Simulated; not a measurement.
## Single-point calculation of GaP

- system: GaP (2 atoms in the cell)
- method: DFT PBE, scalar-relativistic, plane waves, PAW, no spin polarisation

The structure derives from an entry of the Crystallography Open Database. It belongs to a series of runs on one base structure; here: band edges of the strained film's bulk.

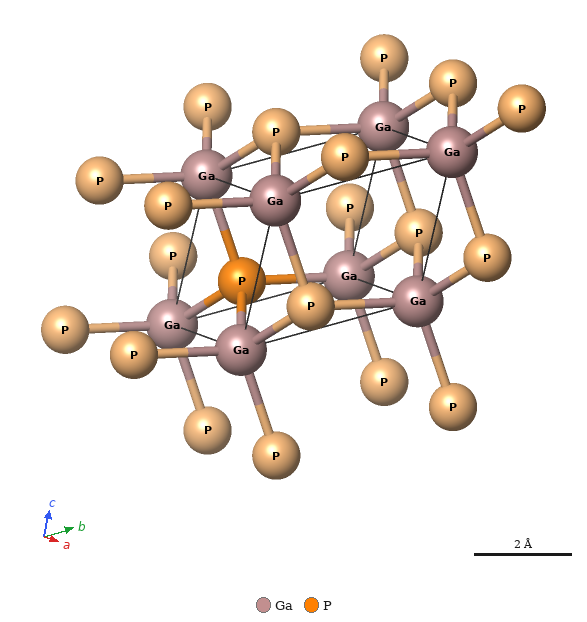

**Figure 1.** The structure (ball-and-stick view of the reduced cell, seen slightly off an axis; neighbours outside the cell are drawn fainter).

Input
```yaml
crystal:
  lattice:
    - [3.8677060746, 0.0, 0.0]
    - [-1.9338530373, 3.3495316976, 0.0003413687]
    - [0.0, 2.233347566, 3.1880595326]
  atoms:
    - { symbol: Ga, position: [-0.0004124523, -0.0008249047, 0.0012344975] }
    - { symbol: P, position: [0.7504124523, 0.5008249047, 0.7487655025] }
basis:
  ecutwfc: 420
kpoints:
  mp_grid: { grid: [9, 9, 8] }
  band_path: { path: [VBM, CBM], npoints: 2 }
hamiltonian:
  xc: pbe
scf:
  occupations: { method: gaussian, width: 0.02 }
output:
  forces: true
  stress: true
  eigenvalues: true
  write_density: true
  write_potential: true
  elf: true
  volumetric_format: npy
```

Hardware: 4 threads of Intel Xeon (Granite Rapids), 32 GiB of memory available, shared host.

Launch command:
```bash
dft run input.yaml --threads 4 --pin off --max-ram 10240MiB --backend cpu --events-out ev --progress --plain --runs-dir out
```

The program's output
```
Engine: dft, x86_64-unknown-linux-gnu
Pseudopotentials: kind: paw
Pseudopotential: Ga, paw, valence charge 13, recommended cutoff 420 eV (normal), Ga.paw
Pseudopotential: P, paw, valence charge 5, recommended cutoff 420 eV (normal), P.paw
Functional definition: PBE
  parameter kappa = 0.804
  parameter beta = 0.06672455060314922
  exchange = pbe_x(kappa = kappa, mu = beta*pi^2/3)
  correlation = pbe_c(beta = beta)
Crystal: 2 atoms, lattice volume = 41.298 Å³
Basis set: ecut = 420 eV, 845 PW (Γ), exchange–correlation on 54×54×54 points (8 copies of the dense FFT grid, shifted against one another)
Bands: 13, of which v1, the nominal top of the filled ones, is band 9 counted from 1 (8 counted from 0)
Symmetry: 2 space group operations
Space group: Cm (ITA 8), of the structure as read, at distance tolerance 3.5e-5 Å
k-points: 185 of 648 (time reversal used)
Non-local potential: Ga, projectors of the file, l = 0: 2, l = 1: 2, l = 2: 3, l = 3: 1
Non-local potential: P, projectors of the file, l = 0: 2, l = 1: 2, l = 2: 2
PAW form: soft (Blöchl's): semilocal exchange-correlation on the pseudo side does not see the compensation charge
PAW one-centre angular grid: Ga, 590 points (default); XC on 64 Gauss nodes
PAW one-centre angular grid: P, 110 points (default); XC on 64 Gauss nodes
Initial density: superposition of atomic densities (neutral atoms: chi_scale 0, normalization atom), corrected by the library's trained network
Initial wavefunctions: pseudopotential atomic-orbital guess
Functional: x = pbe(κ = 0.804, μ = 0.2195149727645171), c = pbe(β = 0.06672455060314922)
SCF iter   1: F=—  HF=-4539.557635 eV  |F-HF|=—  |Δ(HF+E_count)|=         —  Δρ=1.59e-3  dr2=1.47e-3  ethr=1.77e-3  ⟨swp⟩=6.5  Hψ=16426  notcnv=0
preconditioner: auto → none  [insulator: Δε(μ)=1.575 eV  Ē_g=15.426 eV  σ=0.020 eV  W_gap=1.00  n_scr=14 (ndim 8)  ℏωp=24.5 eV  f_vac=0.014  D(μ)=0.00/eV (n_scr^D=0)  ε∞_Penn≈3.5]
SCF iter   2: F=—  HF=-4539.556792 eV  |F-HF|=—  |Δ(HF+E_count)|=   8.43e-4  Δρ=1.22e-3  dr2=4.42e-4  ethr=8.17e-6  ⟨swp⟩=2.6  Hψ=6446  notcnv=0
SCF iter   3: F=—  HF=-4539.556616 eV  |F-HF|=—  |Δ(HF+E_count)|=   1.76e-4  Δρ=3.77e-4  dr2=5.21e-5  ethr=2.45e-6  ⟨swp⟩=2.0  Hψ=4737  notcnv=0
SCF iter   4: F=—  HF=-4539.556662 eV  |F-HF|=—  |Δ(HF+E_count)|=   4.67e-5  Δρ=1.08e-4  dr2=3.62e-6  ethr=2.90e-7  ⟨swp⟩=3.0  Hψ=4074  notcnv=0
SCF iter   5: F=—  HF=-4539.556665 eV  |F-HF|=—  |Δ(HF+E_count)|=   2.98e-6  Δρ=3.08e-5  dr2=3.71e-7  ethr=2.01e-8  ⟨swp⟩=2.0  Hψ=4067  notcnv=0
SCF iter   6: F=-4539.556666 eV  HF=-4539.556666 eV  |F-HF|=2.32e-8  |Δ(HF+E_count)|=   3.95e-7  Δρ=9.60e-6  dr2=2.32e-8  ethr=5.56e-10  ⟨swp⟩=10.9  Hψ=18716  notcnv=0
SCF 1 converged in 6 iterations: F = -4539.556666 eV  dr2 = 2.32e-8
  Residual-converged pass: ⟨swp⟩=1.0  Hψ=3147  notcnv=0  max |occ|·‖R‖ = 7.1e-9 eV (tolerance 1.0e-8 eV)  dr2=2.32e-8  dr2_onsite=6.33e-9  max |Δocc| = 0.0e0
  greatest PAW one-centre occupation: 0.994 electrons in one spin orbital (limit 2), on the Ga atom at site 0 (counted from 0), in its partial waves of l = 2
```

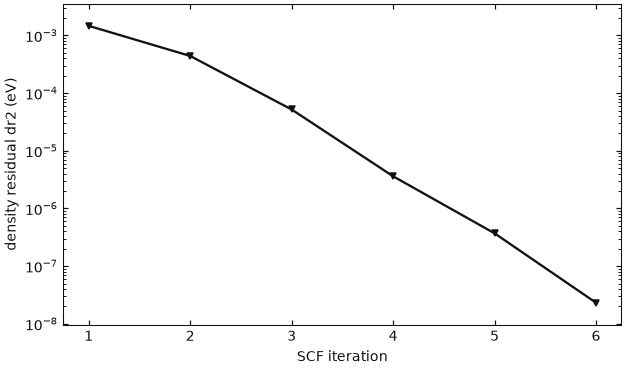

**Figure 2.** Convergence of the self-consistent field: density residual dr2 against the SCF iteration. The residual falls at every step.

```
NSCF: frozen V_eff on 68 k-points
NSCF: frozen V_eff on 68 k-points
NSCF: frozen V_eff on 68 k-points
NSCF: frozen V_eff on 68 k-points
NSCF: frozen V_eff on 68 k-points
NSCF: frozen V_eff on 68 k-points
NSCF: frozen V_eff on 2 k-points
NSCF: frozen V_eff on 22 k-points
NSCF: frozen V_eff on 46 k-points
NSCF: frozen V_eff on 41 k-points
NSCF: frozen V_eff on 17 k-points
NSCF: frozen V_eff on 17 k-points
NSCF: frozen V_eff on 3 k-points
SCF converged after 6 iterations
Free energy (F): -4539.556666 eV
Harris-Foulkes:  -4539.556666 eV  (|F-HF|=2.32e-8)
Internal energy: -4539.556666 eV  (E = F + TS)
E sigma→0 (E₀):  -4539.556666 eV
Fermi energy:    7.650226 eV
--- Per-component energies (eV) ---
  E_band       = -61.887497
  E_kinetic    = 185.685470
  E_local      = -2213.828191  (includes V_loc(G=0)·N_el)
  E_nonlocal   = 458.825259
  E_hartree    = 1022.635631
  E_xc         = -130.467354
  E_vxc        = -118.616395  (∫ρ·V_xc dr)
  E_paw        = -2558.483644  (= ΣΔE_a)
  E_vpaw       = -419.218579  (= ΣTr[D̂ρ^β])
  E_aug_tail   = -0.000098  (compensation charges beyond the density's cutoff)
  E_ewald      = -1303.923740
  E_smearing   = -0.000000  (= −TS)
  E_closure    = -0.000000  (closes the sum)
  Σ components = -4539.556666   (vs F -4539.556666, Δ=0.00e0)
--- Forces (eV/Å), atoms counted from 1 ---
  atom   1  Ga     0.00000000    -0.00000064     0.00031117
  atom   2  P      0.00000000     0.00000026    -0.00031299
  max |Σ_I F_I| component: 1.81e-6 eV/Å
--- Stress (GPa, compression-positive) ---
        1.239103       0.000000       0.000000
        0.000000       1.229498       0.000218
        0.000000       0.000218      -0.001041
  P = ⅓ Tr σ = 0.8225 GPa (8.225 kbar)
--- Band table (eV; the first three rows and the last of 185) ---
  k-point 0: bands = ["-7.6640", "-7.6638", "-7.6634", "-7.5702", "-7.5701", "-5.5085", "6.7879", "6.8580", "6.8582", "8.4942", "10.6588", "10.7611", "10.7625"]
  k-point 1: bands = ["-7.6755", "-7.6597", "-7.6596", "-7.5702", "-7.5700", "-5.3146", "5.1525", "6.6415", "6.6419", "9.2303", "11.0937", "11.0950", "11.1843"]
  k-point 2: bands = ["-7.7025", "-7.6506", "-7.6504", "-7.5690", "-7.5689", "-4.7659", "2.9537", "6.2290", "6.2297", "9.0008", "11.5896", "11.5904", "13.0343"]
  k-point 184: bands = ["-7.7554", "-7.6280", "-7.6082", "-7.5837", "-7.5620", "-2.6014", "0.4071", "3.2086", "3.7510", "11.3231", "11.7714", "12.6444", "13.3708"]
```

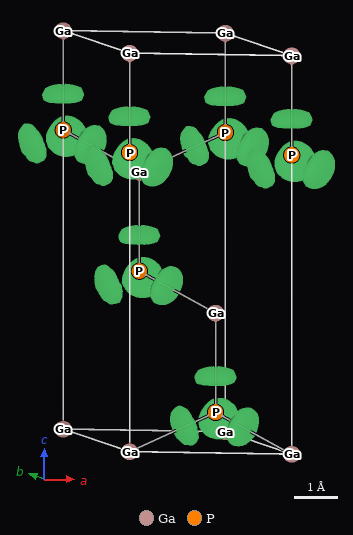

**Figure 3.** Isosurface of the electron localisation function at 0.85 (green), seen slightly off an axis. Core shells and regions of very low density are left out. Sticks mark near contacts. The outline is the cell set on symmetry axes. The ELF exceeds this value in twelve lobes of the valence shell of P pointing towards Ga, counted in one cell of 6 atoms. Profiles from the grid: Ga–P (2.37 Å): the ELF is about 0.75 at the midpoint. In a PAW calculation such maps are meaningful between the atoms, not at the nuclei.

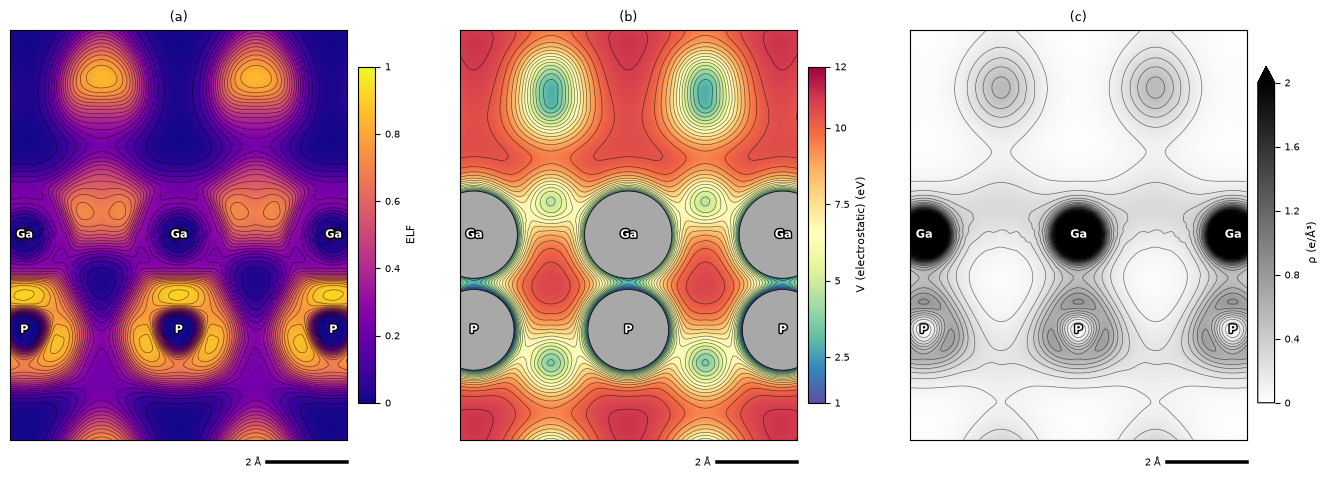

**Figure 4.** (a) electron localisation function; (b) electrostatic potential (local pseudopotential plus Hartree) felt by an electron; (c) valence pseudo-density on the (010) plane of the conventional cell. Grey discs, where drawn, cover atomic cores. Ga–P (2.38 Å): ρ is about 0.53 e/Å³ halfway; the ELF is about 0.75 at the midpoint. Away from the nuclei the density in this plane falls to 0.02 e/Å³ at its lowest. The strong features right at Ga lie inside the PAW spheres (semicore, d or f shells) and say nothing about bonding. Outside the cores the potential energy rises away from the atoms and is highest about 2.4 Å from the nearest atoms; outside the discs it spans about 10 eV, and its zero is arbitrary.

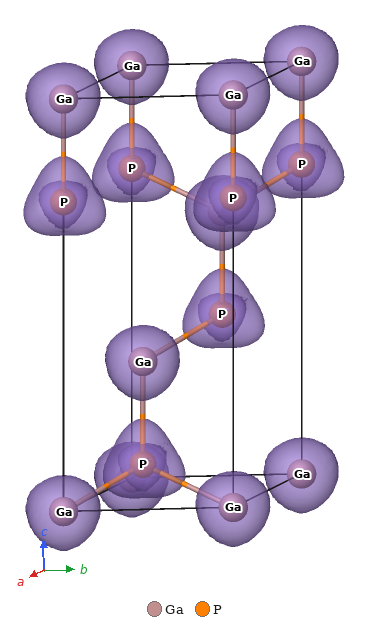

**Figure 5.** Isosurface of the valence electron density at 0.6 e/Å³ (purple), seen slightly off an axis. Sticks mark near contacts. The outline is the cell set on symmetry axes. At this value the density breaks into separate islands; it holds about 60 % of the electrons treated as valence (semicore included). It is pinched off along the Ga–P (2.37 Å) contacts. On the grid the lowest density along these lines, outside the cores, is 0.52 e/Å³ (Ga–P, 2.37 Å).

Summary

- outcome: converged
- space group (tolerance 0.01 Å): R3m (160)
- electrons treated: 18
- free energy: −4539.5567 eV
- Fermi energy: 7.650 eV
- gap on the k-point mesh: 1.58 eV
- gap on the band path: 1.56 eV
- pressure: 0.82 GPa
- largest force (length of the vector): under 0.001 eV/Å
- wall time: 2.9 s (CPU time 10 s)
- peak memory: 0.5 GiB
